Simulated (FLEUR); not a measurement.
# GdS: which magnetic order is lowest, part 2 of 3

Does GdS prefer parallel or opposed moments?

FLEUR MaX-R8.1; PBEsol with U = 6.7 eV, J = 0.7 eV on Gd f; all-electron FLAPW, Dirac cores, scalar-relativistic bands.

So far, largest spin moment in the muffin-tin sphere (μB): step 2 (order 1, typed as ferro +) 7.06.

### 3. Start 2: antiferro q=(0,0,1/2) +-

Another pattern of signs weighs the neighbour shells otherwise.

This order needs a doubled cell of 4 atoms. The mesh is halved along the doubled vector, so that both cells sample the same points. The k list default-1 (kpts.xml, not shown) is a Γ-centred 6×6×3 mesh.

The input, inp.xml:

```
<?xml version="1.0" encoding="UTF-8" standalone="no"?>
<fleurInput fleurInputVersion="0.39">
   <comment>
      GdS
   </comment>
   <calculationSetup>
      <cutoffs Kmax="3.69" Gmax="11.1" GmaxXC="11.1" numbands="0"/>
      <scfLoop itmax="130" minDistance="0.0001" maxIterBroyd="15" imix="Anderson" alpha="0.05" precondParam="0.0" spinf="2.0" sdNocoIR="T"/>
      <coreElectrons ctail="T" frcor="F" kcrel="0" coretail_lmax="0"/>
      <xcFunctional name="PBEs" relativisticCorrections="F"/>
      <magnetism jspins="2"/>
      <soc l_soc="F" theta="0.0" phi="0.0" spav="F"/>
      <expertModes spex="0" secvar="F"/>
      <geometryOptimization l_f="F" forcealpha="1.0" forcemix="BFGS" epsdisp="0.00001" epsforce="0.00001"/>
      <ldaU l_linMix="F" mixParam="0.05" spinf="1.0"/>
   </calculationSetup>
   <cell>
      <bzIntegration valenceElectrons="48.0" mode="hist" fermiSmearingEnergy="0.00293995">
         <kPointListSelection listName="default-1"/>
         <xi:include xmlns:xi="http://www.w3.org/2001/XInclude" href="kpts.xml"> </xi:include>
      </bzIntegration>
      <xi:include xmlns:xi="http://www.w3.org/2001/XInclude" href="sym.xml"> </xi:include>
      <bulkLattice scale="1.0">
         <bravaisMatrix>
            <row-1>    0.0000000000000000     5.2829153233779733     5.2829153233779733</row-1>
            <row-2>    5.2829153233779733     0.0000000000000000     5.2829153233779733</row-2>
            <row-3>   10.5658306467559466    10.5658306467559466     0.0000000000000000</row-3>
         </bravaisMatrix>
      </bulkLattice>
   </cell>
   <atomSpecies>
      <species name="Gadolinium7.000" element="Gd" atomicNumber="64">
         <mtSphere radius="2.8" gridPoints="925" logIncrement="0.014"/>
         <atomicCutoffs lmax="10" lnonsphr="8"/>
         <electronConfig flipSpins="F">
            <coreConfig>(1s1/2) (2s1/2) (2p1/2) (2p3/2) (3s1/2) (3p1/2) (3p3/2) (4s1/2) (3d3/2) (3d5/2) (4p1/2) (4p3/2) (4d3/2) (4d5/2)</coreConfig>
            <valenceConfig>(5s1/2) (5p1/2) (5p3/2) (6s1/2) (4f5/2) (4f7/2) (5d3/2) (5d5/2)</valenceConfig>
            <stateOccupation state="(4f5/2)" spinUp="2.5" spinDown="0.5"/>
            <stateOccupation state="(4f7/2)" spinUp="4.0" spinDown="0.0"/>
            <stateOccupation state="(5d3/2)" spinUp="0.4" spinDown="0.0"/>
            <stateOccupation state="(5d5/2)" spinUp="0.6" spinDown="0.0"/>
         </electronConfig>
         <energyParameters s="6" p="6" d="5" f="4"/>
         <ldaU l="3" U="6.7" J="0.7" l_amf="F"/>
         <lo type="SCLO" l="0" n="5" eDeriv="0"/>
         <lo type="SCLO" l="1" n="5" eDeriv="0"/>
      </species>
      <species name="Gadolinium-7.000" element="Gd" atomicNumber="64">
         <mtSphere radius="2.8" gridPoints="925" logIncrement="0.014"/>
         <atomicCutoffs lmax="10" lnonsphr="8"/>
         <electronConfig flipSpins="F">
            <coreConfig>(1s1/2) (2s1/2) (2p1/2) (2p3/2) (3s1/2) (3p1/2) (3p3/2) (4s1/2) (3d3/2) (3d5/2) (4p1/2) (4p3/2) (4d3/2) (4d5/2)</coreConfig>
            <valenceConfig>(5s1/2) (5p1/2) (5p3/2) (6s1/2) (4f5/2) (4f7/2) (5d3/2) (5d5/2)</valenceConfig>
            <stateOccupation state="(4f5/2)" spinUp="0.5" spinDown="2.5"/>
            <stateOccupation state="(4f7/2)" spinUp="0.0" spinDown="4.0"/>
            <stateOccupation state="(5d3/2)" spinUp="0.0" spinDown="0.4"/>
            <stateOccupation state="(5d5/2)" spinUp="0.0" spinDown="0.6"/>
         </electronConfig>
         <energyParameters s="6" p="6" d="5" f="4"/>
         <ldaU l="3" U="6.7" J="0.7" l_amf="F"/>
         <lo type="SCLO" l="0" n="5" eDeriv="0"/>
         <lo type="SCLO" l="1" n="5" eDeriv="0"/>
      </species>
      <species name="Sulfur (S)" element="S" atomicNumber="16">
         <mtSphere radius="2.03" gridPoints="671" logIncrement="0.017"/>
         <atomicCutoffs lmax="8" lnonsphr="6"/>
         <electronConfig flipSpins="F">
            <coreConfig>(1s1/2) (2s1/2) (2p1/2) (2p3/2)</coreConfig>
            <valenceConfig>(3s1/2) (3p1/2) (3p3/2)</valenceConfig>
            <stateOccupation state="(3p1/2)" spinUp="0.666667" spinDown="0.666667"/>
            <stateOccupation state="(3p3/2)" spinUp="1.333333" spinDown="1.333333"/>
         </electronConfig>
         <energyParameters s="3" p="3" d="3" f="4"/>
      </species>
   </atomSpecies>
   <atomGroups>
      <atomGroup species="Gadolinium7.000">
         <relPos label="                   1">.0000000000 .0000000000 .0000000000</relPos>
         <force calculate="T" relaxXYZ="TTT"/>
      </atomGroup>
      <atomGroup species="Gadolinium-7.000">
         <relPos label="                   2">.0000000000 .0000000000 1.000/2.000</relPos>
         <force calculate="T" relaxXYZ="TTT"/>
      </atomGroup>
      <atomGroup species="Sulfur (S)">
         <relPos label="                   3">1.000/2.000 1.000/2.000 1.000/4.000</relPos>
         <relPos label="                   4">1.000/2.000 1.000/2.000 -1.000/4.000</relPos>
         <force calculate="T" relaxXYZ="TTT"/>
      </atomGroup>
   </atomGroups>
   <output dos="F" band="F" slice="F">
      <bandDOS minEnergy="-.5*Htr" maxEnergy="0.5*Htr" sigma="0.015" storeEVData="T"/>
      <plotting iplot="0" polar="F">
         <plot TwoD="T" vec1="  1.0  0.0  0.0" vec2="  0.0  1.0  0.0" vec3="  0.0  0.0  1.0" zero="  0.0  0.0  0.0" file="plot"/>
      </plotting>
      <moessbauerParams electricFieldGradient="F" isomerShift="F" coreHyperfine="F" valenceHyperfine="F"/>
   </output>
</fleurInput>
```

The input, crystal.txt:

```
GdS
&input film=F cartesian=F /
0.00000000000  2.79559839630  2.79559839630
2.79559839630  0.00000000000  2.79559839630
5.59119679260  5.59119679260  0.00000000000
1.8897261246
1.0 1.0 1.0

4
64 0.00000000000  0.00000000000  0.00000000000 : 7.000
64 0.00000000000  0.00000000000  0.50000000000 : -7.000
16 0.50000000000  0.50000000000  0.25000000000
16 0.50000000000  0.50000000000  0.75000000000

&kpt div1=6 div2=6 div3=3 gamma=T /
```

Started as:

```console
$ OMP_NUM_THREADS=1 inpgen -f crystal.txt > inpgen.log  # inp.xml is then edited as shown
$ OMP_NUM_THREADS=1 mpirun -n 4 fleur_MPI > fleur.log
```

The log of the run:

```text
[banner, memory and clock lines left out]
Welcome to FLEUR        (www.flapw.de)
      MaX-Release 8.1          (www.max-centre.eu)

 ========== k-point set info ==========
 Selected k-point list: default-1
 k-point list type: mesh
 0 x 0 x 0
 Number of k points: 36

 ------------Calculation Setup---------------------------
 Number of PE/node        :            4
 Number of OMP-threads    :            1
 k-points in parallel     :            4
 pe's per k-point         :            1
 No of k-point loops      :            9
 Eigenvalue solver        :       lapack
 Number of basis functions:          542
 Approximate size of matrices (H+S) per k-point:         0.004 GB
 Iteration:     1   Distance:      23.49814786 me/bohr^3
 Iteration:     2   Distance:      22.45881663 me/bohr^3
 Iteration:     3   Distance:       6.95489345 me/bohr^3
 Iteration:     4   Distance:       3.31094883 me/bohr^3
 Iteration:     5   Distance:       1.29713555 me/bohr^3
 Iteration:     6   Distance:       0.24970260 me/bohr^3
 Iteration:     7   Distance:       0.21734746 me/bohr^3
 Iteration:     8   Distance:       0.07223847 me/bohr^3
 Iteration:     9   Distance:       0.02716391 me/bohr^3
 Iteration:    10   Distance:       0.01414356 me/bohr^3
 Iteration:    11   Distance:       0.00209036 me/bohr^3
 Iteration:    12   Distance:       0.00151722 me/bohr^3
 Iteration:    13   Distance:       0.00030108 me/bohr^3
 Iteration:    14   Distance:       0.00017493 me/bohr^3
 Iteration:    15   Distance:       0.00004117 me/bohr^3

 ********************************************************************
 Run finished successfully
 Stop message:
   all done
 ********************************************************************

--- out.xml (last complete iteration) ---
<iteration numberForCurrentRun="   15" overallNumber="   15">
         [... left out ...]
         <bandgap value="0.0000043231" units="eV"/>
         <sumValenceSingleParticleEnergies value="-7.1282731503" units="Htr"/>
         <FermiEnergy value="0.3776871459" units="Htr"/>
         <valenceDensity>
            <mtCharges spin="1">
               <mtCharge atomType="1" total="11.6318726" s="1.0704447" p="3.0004817" d="0.5673883" f="6.9871845"/>
               <mtCharge atomType="2" total="4.4839964" s="1.0592267" p="2.9738985" d="0.3836228" f="0.0607864"/>
               <mtCharge atomType="3" total="2.0275340" s="0.6888464" p="1.3113002" d="0.0261086" f="0.0010673"/>
            </mtCharges>
            <mtCharges spin="2">
               <mtCharge atomType="1" total="4.4839964" s="1.0592267" p="2.9738985" d="0.3836228" f="0.0607864"/>
               <mtCharge atomType="2" total="11.6318726" s="1.0704447" p="3.0004817" d="0.5673883" f="6.9871845"/>
               <mtCharge atomType="3" total="2.0275340" s="0.6888464" p="1.3113002" d="0.0261086" f="0.0010673"/>
            </mtCharges>
            <spinDependentCharge spin="1" total="24.0000000" interstitial="3.8290629" mtSpheres="20.1709371"/>
            <spinDependentCharge spin="2" total="24.0000000" interstitial="3.8290629" mtSpheres="20.1709371"/>
            <totalCharge value="48.0000000000"/>
         </valenceDensity>
         [... left out ...]
         <magneticMomentsInMTSpheres units="muBohr">
            <globalMagMoment atomType="1" vec="0.00000   0.00000   7.14788"/>
            <localMagMoment atomType="1" vec="0.00000   0.00000   7.14788"/>
            <globalMagMoment atomType="2" vec="0.00000   0.00000  -7.14788"/>
            <localMagMoment atomType="2" vec="0.00000   0.00000  -7.14788"/>
            <globalMagMoment atomType="3" vec="0.00000   0.00000   0.00000"/>
            <localMagMoment atomType="3" vec="0.00000   0.00000   0.00000"/>
         </magneticMomentsInMTSpheres>
         [... left out ...]
         <totalEnergy value="   -23350.8728411937" units="Htr">
            <sumOfEigenvalues value="   -14320.3781497903">
               <coreElectrons value="-14313.2498766400"/>
               <valenceElectrons value="-7.1282731503"/>
            </sumOfEigenvalues>
            <densityCoulombPotentialIntegral value="-38998.9037767094"/>
            <densityEffectivePotentialIntegral value="-39713.4184774440"/>
            <chargeDenXCDenIntegral value="-543.2464911133"/>
            <FockExchangeEnergyValence value="0.0000000000"/>
            <FockExchangeEnergyCore value="0.0000000000"/>
         [... left out ...]
            <dftUCorrection value="-1.5379754151"/>
            <tkbTimesEntropy value="0.0006956937"/>
            <freeEnergy value="-23350.8735368874"/>
            <extrapolationTo0K value="-23350.8731890406"/>
         </totalEnergy>
         [... left out ...]
         <ldaUDensityMatrixConvergence>
            <distance spin="1" distance="0.000002"/>
            <distance spin="2" distance="0.000002"/>
         </ldaUDensityMatrixConvergence>
         <densityConvergence units="me/bohr^3">
            <chargeDensity spin="1" distance="0.0000245409"/>
            <chargeDensity spin="2" distance="0.0000244411"/>
            <overallChargeDensity distance="0.0000265436"/>
            <spinDensity distance="0.0000411665"/>
         </densityConvergence>
      </iteration>
```

Run time: 40 s. Hardware: 4 MPI ranks of Intel Xeon Platinum 8488C (Sapphire Rapids), shared host; peak memory 0.45 GiB.

Spin moment in the muffin-tin sphere by atom:

| atom | spin moment in the muffin-tin sphere (μB) |
| --- | --- |
| Gd1 | 7.15 |
| Gd2 | -7.15 |
| S3 | 0.00 |
| S4 | 0.00 |

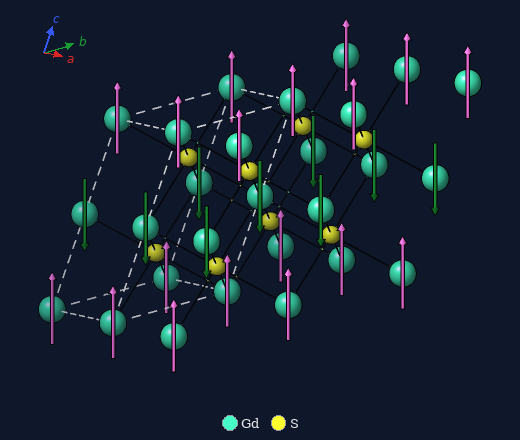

Spin moment in the muffin-tin sphere as arrows, the longest 7.15 μB. Up and down stand for the sign. Arrows give size and sign along the axis of quantisation, drawn up and down the page. The two directions have two colours. Bonds to atoms that aren't drawn are left out. 2×2×1 cells are drawn. Some periodic images of atoms are drawn too.

Numbers from this step:

```
free energy                                                       : -635409.6390 eV
program's band gap on this mesh (in a metal only a level spacing) : 4.32e-6 eV
magnetization                                                     : 0 μB
final state                                                       : antiferromagnetic
```

It lies 25.3 meV a seeded atom under the first start, and its largest moment is 7.15 μB against 7.06 μB.

### 4. Run 3 (antiferro q=(0,1/2,1/2) +-)

An opposed order shows whether neighbours prefer unlike signs.

The cell is doubled to 4 atoms to hold this order. The mesh is halved along the doubled vector, so that both cells sample the same points. The k list default-1 (kpts.xml, not shown) is a Γ-centred 6×3×6 mesh.

Changes to inp.xml since step 3:

```diff
@@ -25,4 +25,4 @@
             <row-1>    0.0000000000000000     5.2829153233779733     5.2829153233779733</row-1>
-            <row-2>    5.2829153233779733     0.0000000000000000     5.2829153233779733</row-2>
-            <row-3>   10.5658306467559466    10.5658306467559466     0.0000000000000000</row-3>
+            <row-2>   10.5658306467559466     0.0000000000000000    10.5658306467559466</row-2>
+            <row-3>   10.5658306467559466     5.2829153233779733     5.2829153233779733</row-3>
          </bravaisMatrix>
@@ -81,3 +81,3 @@
       <atomGroup species="Gadolinium-7.000">
-         <relPos label="                   2">.0000000000 .0000000000 1.000/2.000</relPos>
+         <relPos label="                   2">.0000000000 1.000/2.000 .0000000000</relPos>
          <force calculate="T" relaxXYZ="TTT"/>
@@ -85,4 +85,7 @@
       <atomGroup species="Sulfur (S)">
-         <relPos label="                   3">1.000/2.000 1.000/2.000 1.000/4.000</relPos>
-         <relPos label="                   4">1.000/2.000 1.000/2.000 -1.000/4.000</relPos>
+         <relPos label="                   3">1.000/2.000 .0000000000 1.000/2.000</relPos>
+         <force calculate="T" relaxXYZ="TTT"/>
+      </atomGroup>
+      <atomGroup species="Sulfur (S)">
+         <relPos label="                   4">1.000/2.000 1.000/2.000 1.000/2.000</relPos>
          <force calculate="T" relaxXYZ="TTT"/>
```

The input, crystal.txt:

```
GdS
&input film=F cartesian=F /
0.00000000000  2.79559839630  2.79559839630
5.59119679260  0.00000000000  5.59119679260
5.59119679260  2.79559839630  2.79559839630
1.8897261246
1.0 1.0 1.0

4
64 0.00000000000  0.00000000000  0.00000000000 : 7.000
64 0.00000000000  0.50000000000  0.00000000000 : -7.000
16 0.50000000000  0.00000000000  0.50000000000
16 0.50000000000  0.50000000000  0.50000000000

&kpt div1=6 div2=3 div3=6 gamma=T /
```

The log of the run:

```text
[banner, memory and clock lines left out]
Welcome to FLEUR        (www.flapw.de)
      MaX-Release 8.1          (www.max-centre.eu)

 ========== k-point set info ==========
 Selected k-point list: default-1
 k-point list type: mesh
 0 x 0 x 0
 Number of k points: 36

 [... set-up left out ...]
 Iteration:     1   Distance:      23.46115000 me/bohr^3
 Iteration:     2   Distance:      22.42629529 me/bohr^3
 Iteration:     3   Distance:       6.99064297 me/bohr^3
 Iteration:     4   Distance:       3.39895424 me/bohr^3
 Iteration:     5   Distance:       1.30056014 me/bohr^3
[...]
[... left out ...]
            <freeEnergy value="-23350.8723217299"/>
            <extrapolationTo0K value="-23350.8719501337"/>
         </totalEnergy>
         [... left out ...]
         <ldaUDensityMatrixConvergence>
            <distance spin="1" distance="0.000001"/>
            <distance spin="2" distance="0.000001"/>
         </ldaUDensityMatrixConvergence>
         <densityConvergence units="me/bohr^3">
            <chargeDensity spin="1" distance="0.0000253160"/>
            <chargeDensity spin="2" distance="0.0000253157"/>
            <overallChargeDensity distance="0.0000237381"/>
            <spinDensity distance="0.0000447223"/>
         </densityConvergence>
      </iteration>
```

Elapsed: 46 s, on 4 MPI ranks; peak memory 0.48 GiB; 3.1 min of CPU time.

Spin moment in the muffin-tin sphere by atom:

| atom | spin moment in the muffin-tin sphere (μB) |
| --- | --- |
| Gd1 | 7.10 |
| Gd2 | -7.10 |
| S3 | 0.01 |
| S4 | -0.01 |

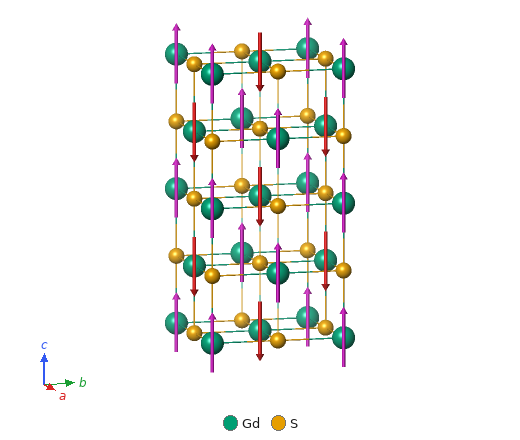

Spin moment in the muffin-tin sphere as arrows, the longest 7.10 μB. Up and down stand for the sign. Arrows give size and sign along the axis of quantisation, drawn up and down the page. The two directions have two colours. 1×1×2 conventional cells are drawn. Some periodic images of atoms are drawn too.

Read from the output:

* free energy: -635409.6059 eV
* program's band gap on this mesh (in a metal only a level spacing): 0 eV
* magnetization: 0 μB
* final state: antiferromagnetic

It lies 8.80 meV a seeded atom under the first start, and its largest moment is 7.10 μB against 7.06 μB.

### 5. Ranking

Free energies are divided by the number of seeded atoms, so that cells of unlike size compare. Wavevectors q in the names are fractions of the primitive cell's reciprocal vectors.

Orders:

| start | final state | typed order kept | energy over the lowest (meV a seeded atom) | largest sphere moment (μB) | net moment (μB a primitive cell) | mesh matched | CPU time (s) |
| --- | --- | --- | --- | --- | --- | --- | --- |
| ferro + | ferromagnetic | yes | 25.34 | 7.065 | 7.086 | yes | 37.83 |
| antiferro q=(0,0,1/2) +- | antiferromagnetic | yes | 0 | 7.148 | 0 | yes | 159.3 |
| antiferro q=(0,1/2,1/2) +- | antiferromagnetic | yes | 16.53 | 7.096 | 0 | yes | 184.3 |

(Part 2 of 3 ends here.)

[Logs and program files are shortened in this print: banners, set-up blocks, solver, clock and traceback lines can be left out without a mark of their own.]

[Logs are printed without paths, hosts, clocks, repeated set-up lines and the standing remarks that a program may print on its own settings, such as how far it seeks lower states.]

[Hosts, paths, dates, database ids (printed as entryN), source tags and the programs' standing remarks are cut or masked in the printed files.]

[Where a cell is said to come from a database of computed structures, the database is the Materials Project.]
